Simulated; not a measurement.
Band-structure calculation, with input and output: CrMo₂Si₆

- system: CrMo₂Si₆ (Immm, 9 atoms in the cell)
- method: DFT PBE, scalar-relativistic, plane waves, PAW, no spin polarisation

The structure was made by a generator, so it may or may not be a known phase. Figures and captions count atoms from 1; the log counts them from 0 in places.

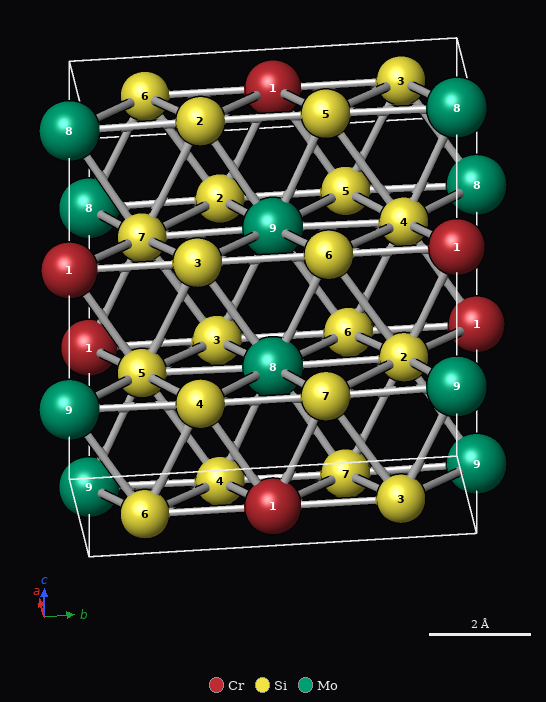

*The input geometry (ball-and-stick view of the cell 2 times as large as that of the calculation, set on its symmetry axes, seen at an oblique angle; atoms are numbered from 1 in the order of the input). An atom can appear more than once, as a periodic image.*

Near neighbours in the periodic cell (some may lie outside the picture): Cr has 10 Si at 2.55 to 2.57 Å; Si has 2 Cr at 2.55 Å, 3 Mo at 2.60 to 2.63 Å and 5 Si at 2.51 to 2.68 Å; Si has 1 Cr at 2.57 Å, 4 Mo at 2.60 Å and 5 Si at 2.57 to 2.63 Å; Mo has 10 Si at 2.60 to 2.63 Å.

Results in brief:

- outcome: converged
- space group (tolerance 0.01 Å): Immm (71)
- electrons treated: 66
- free energy: −17108.5748 eV
- Fermi energy: 15.439 eV
- gap on the k-point mesh: none (metallic)
- pressure: 0.00 GPa
- largest force (length of the vector): 0.009 eV/Å
- hardware: 4 threads of Arm Neoverse N1, 98 GiB of memory available, shared host
- wall time: 3 min (CPU time 12 min)
- peak memory: 2.2 GiB

The run has no spin polarisation, so a magnetic state may lie lower.

Input file:
```yaml
crystal:
  lattice:
    - [-1.5904888043, 3.8830396849, 4.7608829239]
    - [1.5904888043, -3.8830396849, 4.7608829239]
    - [1.5904888043, 3.8830396849, -4.7608829239]
  atoms:
    - { symbol: Cr, position: [0.5, 0.5, 0.0] }
    - { symbol: Si, position: [0.1760076469, 0.8378840245, 0.3381236224] }
    - { symbol: Si, position: [0.8305660742, 0.5, 0.3305660742] }
    - { symbol: Si, position: [0.5002395979, 0.1621159755, 0.3381236224] }
    - { symbol: Si, position: [0.4997604021, 0.8378840245, 0.6618763776] }
    - { symbol: Si, position: [0.1694339258, 0.5, 0.6694339258] }
    - { symbol: Si, position: [0.8239923531, 0.1621159755, 0.6618763776] }
    - { symbol: Mo, position: [0.8334124772, 0.8334124772, 0.0] }
    - { symbol: Mo, position: [0.1665875228, 0.1665875228, 0.0] }
basis:
  ecutwfc: 420
kpoints:
  mp_grid: { grid: [12, 12, 12] }
  band_path:
    path:
      - [[0.0, 0.0, 0.0], [0.5, 0.5, -0.5], [0.27790142, 0.72209858, -0.27790142]]
      - [[-0.27790142, 0.27790142, 0.27790142], [0.0, 0.0, 0.0], [0.41630629, -0.41630629, 0.41630629]]
      - [[0.58369371, 0.41630629, -0.41630629], [0.5, 0.5, -0.5]]
      - [[0.0, 0.0, 0.0], [0.0, 0.5, 0.0], [0.25, 0.25, 0.25], [0.5, 0.0, 0.0], [0.0, 0.0, 0.0], [0.0, 0.0, 0.5], [0.25, 0.25, 0.25]]
    npoints: 14
hamiltonian:
  xc: pbe
scf:
  occupations: { method: gaussian, width: 0.1 }
  n_extra_bands: 22
output:
  forces: true
  stress: true
  eigenvalues: true
  populations: true
  dos: { projected: true, de: 0.02, nscf_kmesh: { grid: [15, 15, 15] } }
  bader: true
  write_density: true
  write_potential: true
  elf: true
  volumetric_format: npy
```

Command:
```bash
dft run input.yaml --threads 4 --pin off --max-ram 8192MiB --backend cpu --events-out ev --progress --plain --runs-dir out
```

The program's output:
```
scf.n_extra_bands = 22 over 33 filled bands (N_el = 66.0): the run solves 55 bands
Engine: dft, aarch64-unknown-linux-gnu
Pseudopotentials: kind: paw
Pseudopotential: Cr, paw, valence charge 14, recommended cutoff 420 eV (normal), Cr.paw
Pseudopotential: Si, paw, valence charge 4, recommended cutoff 420 eV (normal), Si.paw
Pseudopotential: Mo, paw, valence charge 14, recommended cutoff 420 eV (normal), Mo.paw
Functional definition: PBE
  parameter kappa = 0.804
  parameter beta = 0.06672455060314922
  exchange = pbe_x(kappa = kappa, mu = beta*pi^2/3)
  correlation = pbe_c(beta = beta)
Crystal: 9 atoms, lattice volume = 117.612 Å³
Basis set: ecut = 420 eV, 2279 PW (Γ), exchange–correlation on 90×90×90 points (8 copies of the dense FFT grid, shifted against one another)
Bands: 55, of which v1, the nominal top of the filled ones, is band 33 counted from 1 (32 counted from 0)
Symmetry: 8 space group operations
Space group: Immm (ITA 71), of the structure as read, at distance tolerance 4.9e-5 Å
k-points: 280 of 1728
Non-local potential: Cr, projectors of the file, l = 0: 3, l = 1: 2, l = 2: 3, l = 3: 1
Non-local potential: Si, projectors of the file, l = 0: 2, l = 1: 2, l = 2: 2
Non-local potential: Mo, projectors of the file, l = 0: 3, l = 1: 2, l = 2: 2, l = 3: 1
PAW form: soft (Blöchl's): semilocal exchange-correlation on the pseudo side does not see the compensation charge
PAW one-centre angular grid: Cr, 590 points (default); XC on 64 Gauss nodes
PAW one-centre angular grid: Si, 110 points (default); XC on 64 Gauss nodes
PAW one-centre angular grid: Mo, 590 points (default); XC on 64 Gauss nodes
Initial density: superposition of atomic densities (neutral atoms: chi_scale 0, normalization atom), corrected by the library's trained network
Initial wavefunctions: pseudopotential atomic-orbital guess
Functional: x = pbe(κ = 0.804, μ = 0.2195149727645171), c = pbe(β = 0.06672455060314922)
SCF iter   1: F=—  HF=-17108.579122 eV  |F-HF|=—  |Δ(HF+E_count)|=         —  Δρ=5.65e-3  dr2=4.53e-2  ethr=1.77e-3  ⟨swp⟩=5.6  Hψ=65256  notcnv=0  defer=1220
preconditioner: auto → Kerker (q_TF=auto, 2.478 Å⁻¹)  [metal: Δε(μ)=0.002 eV  Ē_g=9.375 eV  σ=0.100 eV  W_gap=0.01  n_scr=24 (ndim 8)  ℏωp=22.2 eV  f_vac=0.000  D(μ)=0.90/eV (n_scr^D=4)]
SCF iter   2: F=—  HF=-17108.576848 eV  |F-HF|=—  |Δ(HF+E_count)|=   2.27e-3  Δρ=3.40e-3  dr2=2.15e-2  ethr=6.87e-5  ⟨swp⟩=1.0  Hψ=17920  notcnv=0  defer=1445
SCF iter   3: F=—  HF=-17108.574966 eV  |F-HF|=—  |Δ(HF+E_count)|=   1.88e-3  Δρ=6.89e-4  dr2=4.75e-4  ethr=3.26e-5  ⟨swp⟩=2.2  Hψ=13658  notcnv=0  defer=1445
SCF iter   4: F=—  HF=-17108.574906 eV  |F-HF|=—  |Δ(HF+E_count)|=   6.00e-5  Δρ=1.45e-4  dr2=7.66e-5  ethr=7.20e-7  ⟨swp⟩=2.0  Hψ=19012  notcnv=0  defer=1445
SCF iter   5: F=—  HF=-17108.574824 eV  |F-HF|=—  |Δ(HF+E_count)|=   8.23e-5  Δρ=5.85e-5  dr2=9.77e-6  ethr=1.16e-7  ⟨swp⟩=1.6  Hψ=13375  notcnv=0  defer=1445
SCF iter   6: F=—  HF=-17108.574821 eV  |F-HF|=—  |Δ(HF+E_count)|=   2.65e-6  Δρ=2.64e-5  dr2=2.25e-6  ethr=1.48e-8  ⟨swp⟩=2.0  Hψ=16864  notcnv=0  defer=1445
SCF iter   7: F=-17108.574821 eV  HF=-17108.574821 eV  |F-HF|=7.70e-8  |Δ(HF+E_count)|=   1.97e-7  Δρ=5.95e-6  dr2=7.49e-8  ethr=1.52e-10  ⟨swp⟩=14.2  Hψ=108352  notcnv=0
SCF 1 converged in 7 iterations: F = -17108.574821 eV  dr2 = 7.49e-8
  greatest PAW one-centre occupation: 1.000 electrons in one spin orbital (limit 2), on the Cr atom at site 0 (counted from 0), in its partial waves of l = 0
NSCF: frozen V_eff on 158 k-points
NSCF: frozen V_eff on 512 k-points
SCF converged after 7 iterations
Free energy (F): -17108.574821 eV
Harris-Foulkes:  -17108.574821 eV  (|F-HF|=7.70e-8)
Internal energy: -17108.570429 eV  (E = F + TS)
E sigma→0 (E₀):  -17108.572625 eV
Entropy (-TS):   -0.004392 eV (-0.488 meV/atom)
Fermi energy:    15.439030 eV
--- Per-component energies (eV) ---
  E_band       = -237.425827
  E_kinetic    = 1494.965850
  E_local      = -4090.267477  (includes V_loc(G=0)·N_el)
  E_nonlocal   = 513.854497
  E_hartree    = 1661.143373
  E_xc         = -851.114221
  E_vxc        = -934.949020  (∫ρ·V_xc dr)
  E_paw        = -10674.535483  (= ΣΔE_a)
  E_vpaw       = -543.327697  (= ΣTr[D̂ρ^β])
  E_aug_tail   = 0.000469  (compensation charges beyond the density's cutoff)
  E_ewald      = -5162.617437
  E_smearing   = -0.004392  (= −TS)
  E_closure    = 0.000000  (closes the sum)
  Σ components = -17108.574821   (vs F -17108.574821, Δ=0.00e0)
--- Forces (eV/Å), atoms counted from 1 ---
  atom   1  Cr     0.00000000     0.00000000     0.00000000
  atom   2  Si     0.00000000     0.00886717    -0.00227809
  atom   3  Si     0.00000000     0.00946477     0.00000000
  atom   4  Si     0.00000000     0.00886717     0.00227809
  atom   5  Si     0.00000000    -0.00886717    -0.00227809
  atom   6  Si     0.00000000    -0.00946477     0.00000000
  atom   7  Si     0.00000000    -0.00886717     0.00227809
  atom   8  Mo     0.00000000     0.00000000     0.00019505
  atom   9  Mo     0.00000000     0.00000000    -0.00019505
  max |Σ_I F_I| component: 1.73e-18 eV/Å
--- Stress (GPa, compression-positive) ---
        0.023489       0.000000       0.000000
        0.000000      -0.013196       0.000000
        0.000000       0.000000       0.002702
  P = ⅓ Tr σ = 0.0043 GPa (0.043 kbar)
--- Band table (eV; the first three rows and the last of 280) ---
  k-point 0: bands = ["-56.0557", "-45.1848", "-45.1743", "-27.4771", "-27.4639", "-27.3608", "-19.4695", "-19.3411", "-19.3366", "-19.3291", "-19.2478", "-19.2351", "1.9318", "4.7340", "5.3968", "6.4536", "6.8917", "8.7691", "8.8765", "9.3047", "12.0697", "12.7180", "12.9879", "13.0246", "13.0799", "13.2488", "13.5099", "13.5833", "13.6082", "13.9933", "15.1126", "15.2741", "15.6945", "16.0398", "16.6073", "18.0134", "18.2013", "18.4692", "18.6894", "18.8308", "18.8796", "18.9684", "19.0237", "19.0315", "19.6802", "19.9948", "21.0339", "21.1204", "21.2036", "21.3473", "21.4842", "22.1240", "22.5267", "22.9322", "25.8029"]
  k-point 1: bands = ["-56.0554", "-45.1835", "-45.1730", "-27.4810", "-27.4634", "-27.3604", "-19.4669", "-19.3393", "-19.3342", "-19.3270", "-19.2662", "-19.2528", "2.0562", "4.7823", "5.4020", "6.5742", "6.9534", "8.9008", "9.0402", "9.2948", "11.8007", "12.6960", "12.9037", "12.9066", "13.0877", "13.0961", "13.4353", "13.5239", "13.6075", "13.9315", "15.0221", "15.1279", "15.4056", "16.0513", "16.5974", "17.5073", "17.7874", "18.0652", "18.3338", "18.8618", "18.9752", "19.0142", "19.3735", "19.4964", "19.8988", "19.9072", "20.1488", "21.0589", "21.9749", "22.0435", "22.2248", "22.2859", "23.2224", "23.3104", "25.3950"]
  k-point 2: bands = ["-56.0547", "-45.1799", "-45.1695", "-27.4915", "-27.4622", "-27.3593", "-19.4598", "-19.3346", "-19.3276", "-19.3213", "-19.3160", "-19.3007", "2.4240", "4.9346", "5.4640", "6.8811", "7.1104", "9.1888", "9.3191", "9.4934", "11.1731", "12.1280", "12.3686", "12.5828", "13.1496", "13.1708", "13.3877", "13.4307", "13.6288", "13.8181", "14.7396", "14.7448", "14.8341", "16.0398", "16.5145", "16.8906", "17.3130", "17.3669", "17.7919", "18.5016", "18.5718", "19.2160", "19.3897", "19.8325", "20.1448", "20.1776", "20.9010", "22.1569", "22.3791", "22.7684", "22.9978", "23.0857", "24.0438", "24.2961", "24.8041"]
  k-point 279: bands = ["-56.0557", "-45.1845", "-45.1746", "-27.4771", "-27.4639", "-27.3608", "-19.4689", "-19.3543", "-19.3300", "-19.3235", "-19.2488", "-19.2342", "3.4677", "3.6981", "3.7789", "5.3448", "8.5326", "8.7681", "10.1470", "10.6958", "11.7331", "11.8394", "12.5349", "12.7915", "13.5070", "13.5637", "13.5796", "13.8083", "14.0526", "14.0603", "14.9733", "14.9817", "15.0041", "15.0766", "15.8057", "16.5291", "17.3898", "17.4464", "18.1698", "18.2917", "19.2688", "19.5440", "20.4825", "20.6475", "20.6752", "21.1297", "21.2757", "21.4582", "21.9401", "22.8202", "23.2942", "23.3651", "23.5211", "23.9338", "24.0154"]
--- Löwdin populations: 9 sites ---
  site symbol       q [e]
     0     Cr     13.9246
     1     Si      3.8798
     2     Si      3.8673
     3     Si      3.8798
     4     Si      3.8798
     5     Si      3.8673
     6     Si      3.8798
     7     Mo     14.0827
     8     Mo     14.0827
  spilling = 0.009945 (of n_electrons = 66.000000)
--- Bader charges: 9 sites ---
  site symbol  charge [e]  shift [e]
     0     Cr      0.4110     0.0047
     1     Si     -0.1168     0.0002
     2     Si     -0.0893     0.0017
     3     Si     -0.1170     0.0002
     4     Si     -0.1171     0.0002
     5     Si     -0.0894     0.0017
     6     Si     -0.1169     0.0002
     7     Mo      0.1178     0.0044
     8     Mo      0.1178     0.0044
  estimated error of the sums over rays = 9.2e-4 e
```

File populations.tsv:
```
# site	symbol	l	j	q
# orbitals = lowdin
# n_electrons = 66.000000
# spilling = 0.009945
0	Cr	0_3S	-	1.984053
0	Cr	0_4S	-	0.384091
0	Cr	1_3P	-	5.989248
0	Cr	2_3D	-	5.567183
1	Si	0_3S	-	1.180455
1	Si	1_3P	-	2.699336
2	Si	0_3S	-	1.169319
2	Si	1_3P	-	2.697952
3	Si	0_3S	-	1.180455
3	Si	1_3P	-	2.699336
4	Si	0_3S	-	1.180455
4	Si	1_3P	-	2.699336
5	Si	0_3S	-	1.169319
5	Si	1_3P	-	2.697952
6	Si	0_3S	-	1.180455
6	Si	1_3P	-	2.699336
7	Mo	0_4S	-	1.934714
7	Mo	0_5S	-	0.440382
7	Mo	1_4P	-	5.982797
7	Mo	2_4D	-	5.724789
8	Mo	0_4S	-	1.934714
8	Mo	0_5S	-	0.440382
8	Mo	1_4P	-	5.982797
8	Mo	2_4D	-	5.724789
```

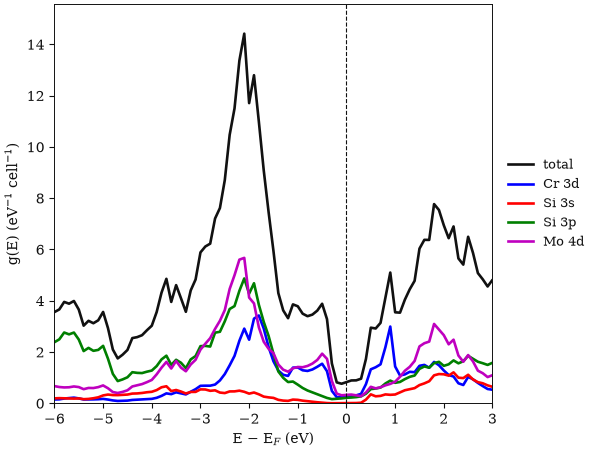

*Density of states (projected on Löwdin-orthogonalised atomic shells), with energies from the Fermi level.*

There are states at the Fermi level: a metal at this level of theory.

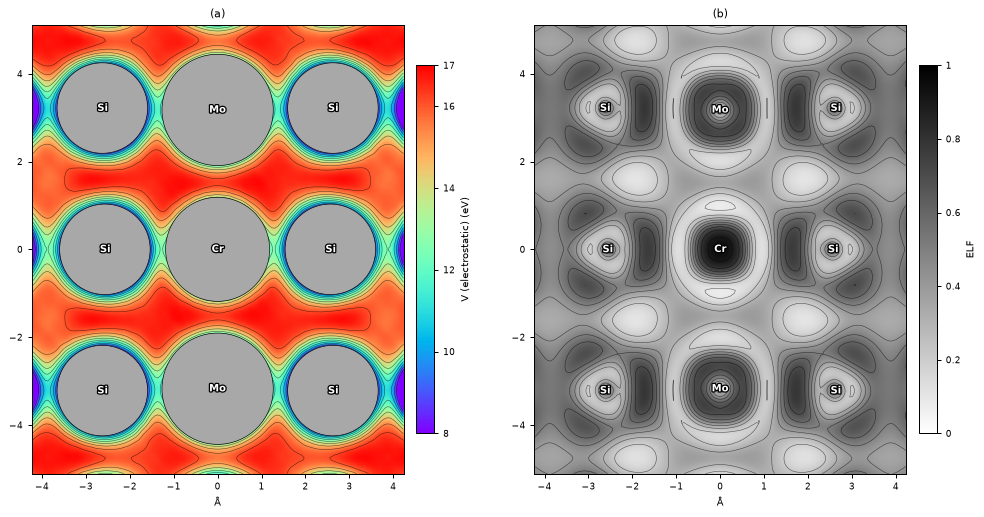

*(a) electrostatic potential energy of an electron; (b) electron localisation function on the (100) plane of the conventional cell. Grey discs, where drawn, cover atomic cores.*

Cr–Si (2.57 Å): the ELF is about 0.45 at the midpoint. Si–Mo (2.63 Å): the ELF is about 0.40 at the midpoint. The strong features right at Cr and Mo lie inside the PAW spheres (semicore, d or f shells) and say nothing about bonding. Outside the cores the potential energy rises away from the atoms and is highest about 1.6 Å from the nearest atoms; outside the discs it spans about 9 eV, and its zero is arbitrary. In a PAW calculation such maps are meaningful between the atoms, not at the nuclei.

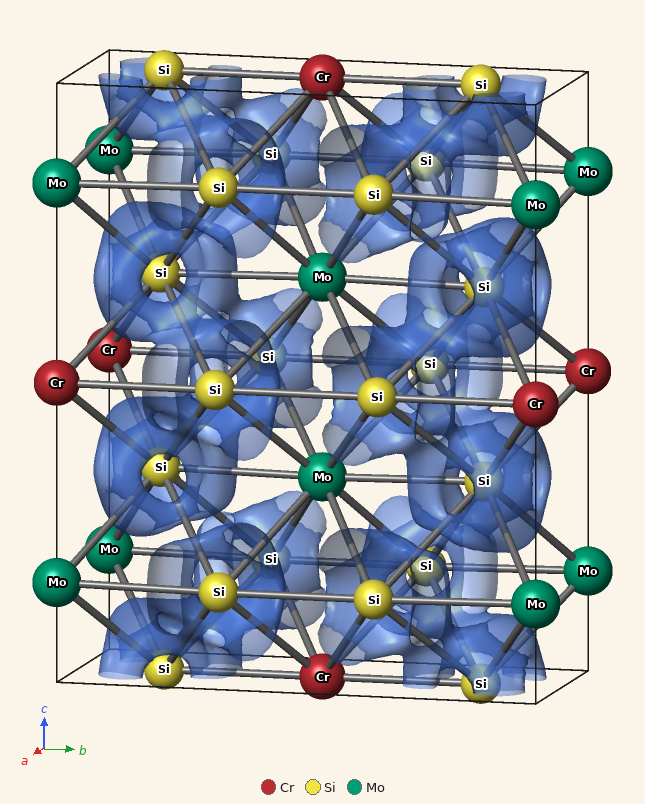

*Isosurface of the ELF at 0.6 (blue), seen slightly off an axis. Core shells and regions of very low density are left out. Sticks mark near contacts. The outline is the cell set on symmetry axes.*

The ELF exceeds this value in channels that run through the cell in one direction, counted in one cell of 18 atoms.  Values along the shortest contacts: Si–Si (2.51 Å): the ELF is about 0.55 at the midpoint. Cr–Si (2.55 Å): the ELF is about 0.50 at the midpoint.

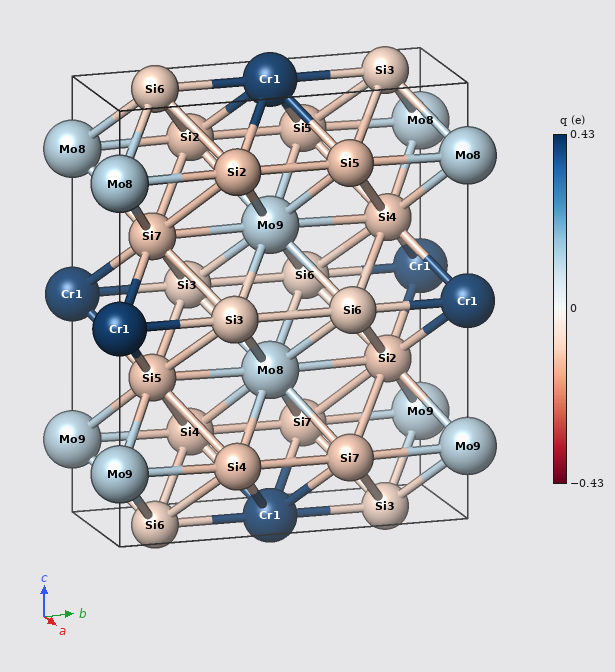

*Bader charges, as the colour of each atom (ball-and-stick view of the cell 2 times as large as that of the calculation, set on its symmetry axes, seen slightly off an axis; atoms are numbered from 1 in the order of the input).*

By element: Cr +0.41, Si −0.12 to −0.09 and Mo +0.12 e.
